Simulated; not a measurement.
# Preparing Cs2S (Pnma) as a host crystal, part 3 of 3

Aim: the runs on the perfect crystal Cs2S (Pnma) that a defect calculation needs first.

Plane-wave PAW DFT, LDA; single point of the host's primitive cell on a dense mesh (the session's first sound run).

So far: Starting point; Primitive cell on a dense mesh; Self-consistent run; Defect free supercell relaxed from its symmetric sites.

## (5) Defect free supercell relaxed from displaced atoms

This step: plane-wave PAW DFT, LDA; relaxation of the defect-free supercell from random displacements, a test of the host's stability.

The input, pristine.rattled/input.yaml:

```yaml
crystal:
  lattice:
    - [-8.2428210144, 5.1862888707, 10.1080324961]
    - [8.2428210144, -5.1862888707, 10.1080324961]
    - [8.2428210144, 5.1862888707, -10.1080324961]
  atoms:
    - { symbol: Cs, position: [0.037412679, 0.3976865514, 0.1102738724] }
    - { symbol: Cs, position: [0.037412679, 0.8976865514, 0.6102738724] }
    - { symbol: Cs, position: [0.537412679, 0.3976865514, 0.6102738724] }
    - { symbol: Cs, position: [0.537412679, 0.8976865514, 0.1102738724] }
    - { symbol: Cs, position: [0.462587321, 0.1023134486, 0.8897261276] }
    - { symbol: Cs, position: [0.462587321, 0.6023134486, 0.3897261276] }
    - { symbol: Cs, position: [0.962587321, 0.1023134486, 0.3897261276] }
    - { symbol: Cs, position: [0.962587321, 0.6023134486, 0.8897261276] }
    - { symbol: Cs, position: [0.462587321, 0.0728611935, 0.3602738724] }
    - { symbol: Cs, position: [0.462587321, 0.5728611935, 0.8602738724] }
    - { symbol: Cs, position: [0.962587321, 0.0728611935, 0.8602738724] }
    - { symbol: Cs, position: [0.962587321, 0.5728611935, 0.3602738724] }
    - { symbol: Cs, position: [0.037412679, 0.4271388065, 0.6397261276] }
    - { symbol: Cs, position: [0.037412679, 0.9271388065, 0.1397261276] }
    - { symbol: Cs, position: [0.537412679, 0.4271388065, 0.1397261276] }
    - { symbol: Cs, position: [0.537412679, 0.9271388065, 0.6397261276] }
    - { symbol: Cs, position: [0.3388394548, 0.1406471768, 0.551807722] }
    - { symbol: Cs, position: [0.3388394548, 0.6406471768, 0.051807722] }
    - { symbol: Cs, position: [0.8388394548, 0.1406471768, 0.051807722] }
    - { symbol: Cs, position: [0.8388394548, 0.6406471768, 0.551807722] }
    - { symbol: Cs, position: [0.1611605452, 0.3593528232, 0.448192278] }
    - { symbol: Cs, position: [0.1611605452, 0.8593528232, 0.948192278] }
    - { symbol: Cs, position: [0.6611605452, 0.3593528232, 0.948192278] }
    - { symbol: Cs, position: [0.6611605452, 0.8593528232, 0.448192278] }
    - { symbol: Cs, position: [0.1611605452, 0.2129682672, 0.801807722] }
    - { symbol: Cs, position: [0.1611605452, 0.7129682672, 0.301807722] }
    - { symbol: Cs, position: [0.6611605452, 0.2129682672, 0.301807722] }
    - { symbol: Cs, position: [0.6611605452, 0.7129682672, 0.801807722] }
    - { symbol: Cs, position: [0.3388394548, 0.2870317328, 0.198192278] }
    - { symbol: Cs, position: [0.3388394548, 0.7870317328, 0.698192278] }
    - { symbol: Cs, position: [0.8388394548, 0.2870317328, 0.698192278] }
    - { symbol: Cs, position: [0.8388394548, 0.7870317328, 0.198192278] }
    - { symbol: S, position: [0.1811960219, 0.4351406676, 0.0039446457] }
    - { symbol: S, position: [0.1811960219, 0.9351406676, 0.5039446457] }
    - { symbol: S, position: [0.6811960219, 0.4351406676, 0.5039446457] }
    - { symbol: S, position: [0.6811960219, 0.9351406676, 0.0039446457] }
    - { symbol: S, position: [0.3188039781, 0.0648593324, 0.9960553543] }
    - { symbol: S, position: [0.3188039781, 0.5648593324, 0.4960553543] }
    - { symbol: S, position: [0.8188039781, 0.0648593324, 0.4960553543] }
    - { symbol: S, position: [0.8188039781, 0.5648593324, 0.9960553543] }
    - { symbol: S, position: [0.3188039781, 0.3227486238, 0.7539446457] }
    - { symbol: S, position: [0.3188039781, 0.8227486238, 0.2539446457] }
    - { symbol: S, position: [0.8188039781, 0.3227486238, 0.2539446457] }
    - { symbol: S, position: [0.8188039781, 0.8227486238, 0.7539446457] }
    - { symbol: S, position: [0.1811960219, 0.1772513762, 0.2460553543] }
    - { symbol: S, position: [0.1811960219, 0.6772513762, 0.7460553543] }
    - { symbol: S, position: [0.6811960219, 0.1772513762, 0.7460553543] }
    - { symbol: S, position: [0.6811960219, 0.6772513762, 0.2460553543] }
basis:
  ecutwfc: 340
  xc_grid: 2
hamiltonian:
  xc: lda
kpoints:
  mp_grid: { grid: [1, 1, 1] }
scf:
  occupations: { method: fermi_dirac, width: 0.01 }
  max_iter: 80
output:
  forces: true
relax:
  f_tol: 0.01
  max_steps: 120
  random_displacement: { amplitude: 0.08, seed: 57 }
checkpoint:
  write: "../pristine.rattled.run"
  compress: false
  write_wavefunctions: false
  write_every: 100000
```

Command:

```
$ dft run input.yaml --threads 4 --pin off --max-ram 7536MiB --backend cpu --events-out ev --progress --plain --runs-dir out
```

Numbers of over 12 decimals in the logs are rounded to 6 here.

The program printed:

```text
[...]
Crystal: 48 atoms, lattice volume = 1728.459 Å³
Basis set: ecut = 340 eV, 24601 PW (Γ), exchange–correlation on 180×180×180 points (8 copies of the dense FFT grid, shifted against one another)
Bands: 240, of which v1, the nominal top of the filled ones, is band 192 counted from 1 (191 counted from 0)
Symmetry: 1 space group operations
k-points: 1
[...]
SCF iter   1: F=—  HF=-190122.105935 eV  |F-HF|=—  |Δ(HF+E_count)|=         —  Δρ=4.46e-3  dr2=5.64e-1  ethr=1.77e-3  ⟨swp⟩=9.0  Hψ=1184  notcnv=0  defer=35
[...]
SCF iter   7: F=-190121.951213 eV  HF=-190121.951213 eV  |F-HF|=2.26e-8  |Δ(HF+E_count)|=   9.09e-7  Δρ=1.79e-6  dr2=6.61e-8  ethr=6.51e-10  ⟨swp⟩=4.0  Hψ=756  notcnv=0
SCF 1 converged in 7 iterations: F = -190121.951213 eV  dr2 = 6.61e-8
[...]
relax step   1: F+E_penalty+E_count = -190121.95121276 eV  Δ(F+E_penalty+E_count) = +0.000e0 eV  max|allowed force component| = 3.373e-1 eV/Å  Δτ_max = 0.0000 Å  (7 SCF iters, dr2 threshold 2.50e-6 eV, accepted)
[...]
relax step   2: F+E_penalty+E_count = -190122.25910557 eV  Δ(F+E_penalty+E_count) = -3.079e-1 eV  max|allowed force component| = 9.484e-2 eV/Å  Δτ_max = 0.1015 Å  (6 SCF iters, dr2 threshold 7.11e-6 eV, accepted)
relax step   3: F+E_penalty+E_count = -190122.30039481 eV  Δ(F+E_penalty+E_count) = -4.129e-2 eV  max|allowed force component| = 6.318e-3 eV/Å  Δτ_max = 0.0730 Å  (6 SCF iters, dr2 threshold 5.62e-7 eV, accepted)
iter 1 solved again at ethr=3.99e-11 eV; its pass at ethr=3.10e-3 eV (dr2=1.53e-7 eV) is discarded
[...]
SCF iter   2: F=-190122.300395 eV  HF=-190122.300395 eV  |F-HF|=1.58e-8  |Δ(HF+E_count)|=   2.07e-8  Δρ=1.51e-6  dr2=5.38e-8  ethr=2.60e-11  ⟨swp⟩=3.0  Hψ=642  notcnv=0
SCF 4 converged in 2 iterations: F = -190122.300395 eV  dr2 = 5.38e-8
relax step   4: F+E_penalty+E_count = -190122.30039483 eV  Δ(F+E_penalty+E_count) = -2.555e-8 eV  max|allowed force component| = 6.314e-3 eV/Å  Δτ_max = 0.0000 Å  (2 SCF iters, accepted)
SCF converged after 2 iterations
Free energy (F): -190122.300395 eV
[...]
Internal energy: -190122.300395 eV  (E = F + TS)
E sigma→0 (E₀):  -190122.300395 eV
Fermi energy:    6.854299 eV
[...]
--- Forces (eV/Å), atoms counted from 1 ---
  atom   1  Cs     0.00188400     0.00507052    -0.00431415
  atom   2  Cs     0.00125091    -0.00259932     0.00259256
  atom   3  Cs     0.00430402    -0.00079626    -0.00049402
  atom   4  Cs    -0.00006584    -0.00373169     0.00157947
  atom   5  Cs     0.00071673    -0.00201876    -0.00287156
  atom   6  Cs    -0.00238313    -0.00106025    -0.00335203
  atom   7  Cs    -0.00376701    -0.00013136    -0.00395770
  atom   8  Cs    -0.00055978     0.00408260     0.00007344
  atom   9  Cs    -0.00044041    -0.00113081    -0.00382639
  atom  10  Cs     0.00213146     0.00602062    -0.00329161
  atom  11  Cs    -0.00182289     0.00091262     0.00034521
  atom  12  Cs    -0.00052649    -0.00089337     0.00208313
  atom  13  Cs     0.00177320    -0.00121500    -0.00161404
  atom  14  Cs    -0.00143915     0.00061044     0.00255534
  atom  15  Cs     0.00414098     0.00072978     0.00350372
  atom  16  Cs     0.00434897     0.00059734     0.00447257
  atom  17  Cs     0.00152247    -0.00025438     0.00171499
  atom  18  Cs    -0.00147064     0.00139031     0.00094150
  atom  19  Cs     0.00197988    -0.00280077    -0.00178608
  atom  20  Cs     0.00353438     0.00349757    -0.00075571
  atom  21  Cs    -0.00122597    -0.00068286     0.00001310
  atom  22  Cs    -0.00022143    -0.00146250    -0.00096525
  atom  23  Cs    -0.00258240    -0.00280242    -0.00196834
  atom  24  Cs    -0.00456017    -0.00148739     0.00123744
  atom  25  Cs     0.00229885    -0.00012334     0.00085460
  atom  26  Cs    -0.00305107    -0.00005183    -0.00179235
  atom  27  Cs    -0.00079588    -0.00120241     0.00126830
  atom  28  Cs     0.00010011     0.00182874     0.00155875
  atom  29  Cs     0.00156174    -0.00111518     0.00124737
  atom  30  Cs    -0.00343042     0.00222476    -0.00451972
  atom  31  Cs     0.00216461     0.00253635    -0.00111867
  atom  32  Cs     0.00195212    -0.00136669     0.00214761
  atom  33  S     -0.00256920    -0.00219164    -0.00148234
  atom  34  S     -0.00400298     0.00089312     0.00287787
  atom  35  S     -0.00006518     0.00187915     0.00033911
  atom  36  S      0.00264555    -0.00006634    -0.00430935
  atom  37  S      0.00631385    -0.00288221     0.00074613
  atom  38  S     -0.00239860    -0.00275147     0.00376387
  atom  39  S     -0.00272520    -0.00056320     0.00301583
  atom  40  S      0.00251014     0.00282373    -0.00034079
  atom  41  S      0.00072625     0.00143144    -0.00008019
  atom  42  S     -0.00072238    -0.00120314     0.00198919
  atom  43  S     -0.00192508     0.00095003     0.00116535
  atom  44  S      0.00174593    -0.00492950     0.00079276
  atom  45  S     -0.00072831     0.00186978    -0.00012910
  atom  46  S     -0.00123920    -0.00019808     0.00006370
  atom  47  S     -0.00225351     0.00068322    -0.00369376
  atom  48  S     -0.00262981     0.00167825     0.00372601
  max |Σ_I F_I| component: 5.79e-6 eV/Å
--- Relaxed structure (4 steps of the walk, 4 accepted, 0 SCFs on fresh bases) ---
  F+E_penalty+E_count = -190122.30039483 eV   max|allowed force component| = 6.314e-3 eV/Å
  atoms:
    - { symbol: Cs, position: [0.038881, 0.400506, 0.110979] }
    - { symbol: Cs, position: [0.038944, 0.899668, 0.611851] }
    - { symbol: Cs, position: [0.538480, 0.399686, 0.610890] }
    - { symbol: Cs, position: [0.539982, 0.899947, 0.112369] }
    - { symbol: Cs, position: [0.463462, 0.101915, 0.890174] }
    - { symbol: Cs, position: [0.462167, 0.601721, 0.389543] }
    - { symbol: Cs, position: [0.962729, 0.102027, 0.390039] }
    - { symbol: Cs, position: [0.961883, 0.601791, 0.888835] }
    - { symbol: Cs, position: [0.463091, 0.073710, 0.361974] }
    - { symbol: Cs, position: [0.461488, 0.573536, 0.860253] }
    - { symbol: Cs, position: [0.962181, 0.073499, 0.861338] }
    - { symbol: Cs, position: [0.962604, 0.573591, 0.361894] }
    - { symbol: Cs, position: [0.039462, 0.428119, 0.639914] }
    - { symbol: Cs, position: [0.038515, 0.928103, 0.139486] }
    - { symbol: Cs, position: [0.538110, 0.427789, 0.138655] }
    - { symbol: Cs, position: [0.539431, 0.927965, 0.640082] }
    - { symbol: Cs, position: [0.339099, 0.141353, 0.552893] }
    - { symbol: Cs, position: [0.338702, 0.642091, 0.053202] }
    - { symbol: Cs, position: [0.839570, 0.142123, 0.053519] }
    - { symbol: Cs, position: [0.838511, 0.641293, 0.552251] }
    - { symbol: Cs, position: [0.162113, 0.359725, 0.447400] }
    - { symbol: Cs, position: [0.162913, 0.860118, 0.948666] }
    - { symbol: Cs, position: [0.662517, 0.360355, 0.948219] }
    - { symbol: Cs, position: [0.662481, 0.859834, 0.448374] }
    - { symbol: Cs, position: [0.162581, 0.214502, 0.802870] }
    - { symbol: Cs, position: [0.162186, 0.715536, 0.303451] }
    - { symbol: Cs, position: [0.662692, 0.215144, 0.303534] }
    - { symbol: Cs, position: [0.661985, 0.714893, 0.802786] }
    - { symbol: Cs, position: [0.338817, 0.286061, 0.197244] }
    - { symbol: Cs, position: [0.339294, 0.787435, 0.698699] }
    - { symbol: Cs, position: [0.839156, 0.286825, 0.697933] }
    - { symbol: Cs, position: [0.838903, 0.786238, 0.197845] }
    - { symbol: S, position: [0.182539, 0.435862, 0.003910] }
    - { symbol: S, position: [0.181854, 0.936239, 0.504451] }
    - { symbol: S, position: [0.681604, 0.435865, 0.503618] }
    - { symbol: S, position: [0.683069, 0.936089, 0.004431] }
    - { symbol: S, position: [0.319941, 0.065258, 0.997001] }
    - { symbol: S, position: [0.318702, 0.566018, 0.497200] }
    - { symbol: S, position: [0.819237, 0.065692, 0.497508] }
    - { symbol: S, position: [0.819047, 0.565689, 0.996432] }
    - { symbol: S, position: [0.318846, 0.322616, 0.753414] }
    - { symbol: S, position: [0.319476, 0.823143, 0.254969] }
    - { symbol: S, position: [0.819045, 0.322969, 0.254187] }
    - { symbol: S, position: [0.819567, 0.822469, 0.754363] }
    - { symbol: S, position: [0.182434, 0.178721, 0.246843] }
    - { symbol: S, position: [0.182053, 0.678970, 0.746945] }
    - { symbol: S, position: [0.682605, 0.179128, 0.747319] }
    - { symbol: S, position: [0.681441, 0.678665, 0.246300] }
```

The job ended after 13 s (4 threads of Intel Xeon Platinum 8488C (Sapphire Rapids), shared host; peak memory 1.3 GiB).

The steps of the relaxation:

```csv
step,energy less that of the first step (eV),largest force component (eV/Å)
1,0.0000,0.3373
2,-0.3079,0.0948
3,-0.3492,0.0063
4,-0.3492,0.0063
```

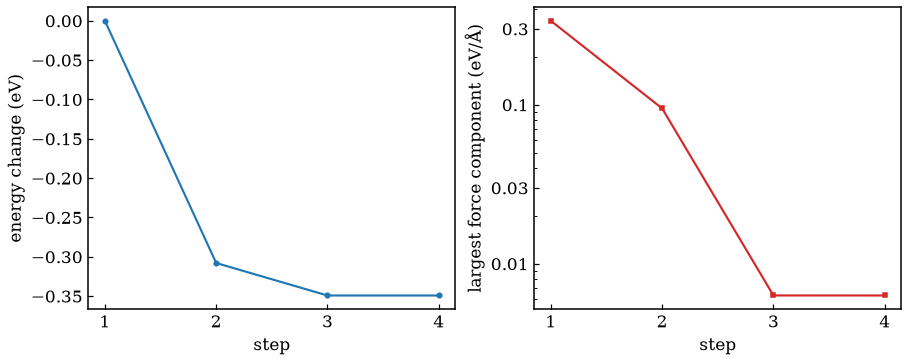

Energy and largest force along the relaxation.

The atoms that moved most (Å, from the sites as typed, ahead of the random displacement, the mean shift of all atoms taken out):

```csv
atom,dx,dy,dz,length
Cs1,0.011,-0.006,0.026,0.029
Cs29,-0.021,-0.002,-0.011,0.024
Cs12,0.014,0.003,-0.019,0.024
Cs13,-0.013,0.004,0.018,0.023
Cs26,0.021,-0.002,0.009,0.023
Cs18,0.019,-0.003,-0.011,0.022
Cs11,0.012,-0.002,-0.019,0.022
Cs4,0.009,0.010,0.017,0.022
```

The relaxation ends 7.3 meV an atom lower than the displaced start, with a largest force component of 0.0063 eV/Å.

## (6) Results

```
supercell relaxed in its symmetry less the displaced and relaxed one : 0.000 eV
energy an atom at the zone centre alone less that on the dense mesh  : 0.003 eV
```

In words: Step 4: First to last step the energy falls by 0.008 eV; the largest move, 0.018 Å, is that of Cs12 and 15 other atoms alike. Step 5: The energy fell by 0.349 eV from the randomly displaced start; against the sites as typed, Cs1 ends farthest off, by 0.03 Å, once the mean shift is taken out. The displaced cell ends within 0.01 eV of the symmetric one relaxed in its symmetry, so no lower structure shows in this supercell. All at zero temperature.

[Logs are printed without paths, hosts, clocks, repeated set-up lines and the standing remarks that a program may print on its own settings, such as how far it seeks lower states.]

[Hosts, paths, dates, database ids (printed as entryN), source tags and the programs' standing remarks are cut or masked in the printed files.]

[Runs of the host that timed out are not shown.]

[For some hosts the program warned that the k-mesh of the response run may be too coarse for force constants and the static dielectric constant; such warnings are not always shown.]

[The program warned that the k-mesh of a response run behind this text may be too coarse: force constants, and the static dielectric constant and all else formed from them, are not shown converged.]
